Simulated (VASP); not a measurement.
# Which band structure is which?

AgCl and AgBr in one structure type (Fm3̄m), both calculated in VASP with the r²SCAN functional and spin–orbit coupling. They differ in one element alone, Cl and Br, which stand in one column of the periodic table. Each panel has its zero at its own valence-band top.

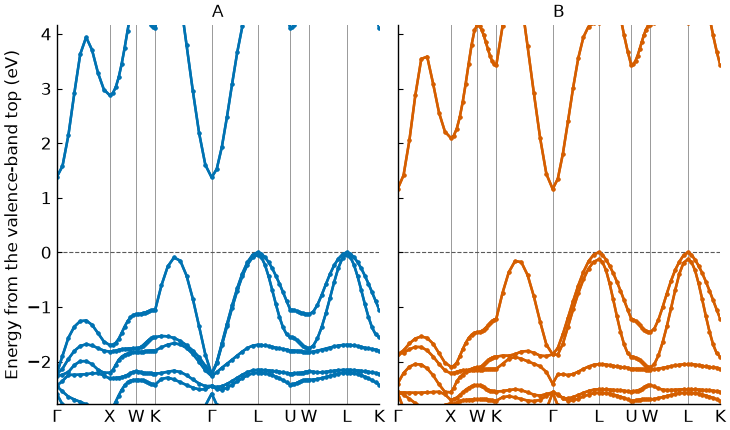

**Which panel shows which compound? The gap falls down the column in these runs.**

A is AgCl and B is AgBr.

```
compound  a (Å)  gap on the path (eV)      kind  valence top  conduction bottom
    AgCl   5.55                  1.37  indirect            L                  Γ
    AgBr   5.77                  1.16  indirect            L                  Γ
```

Both gaps are indirect on this path. Spin–orbit coupling is included.

Run times and hardware (VASP, SCF and bands, r2SCAN, spin-orbit, 2 atoms, k-mesh 6×6×6, cutoff 350 eV), on shared hosts:

| formula | hardware | wall time |
| --- | --- | --- |
| AgCl | 4 MPI ranks of Intel Xeon Platinum 8375C at 2.90GHz (Ice Lake) | 80 s |
| AgBr | 4 MPI ranks of Intel Xeon 6975P-C (Granite Rapids) | 2 min |
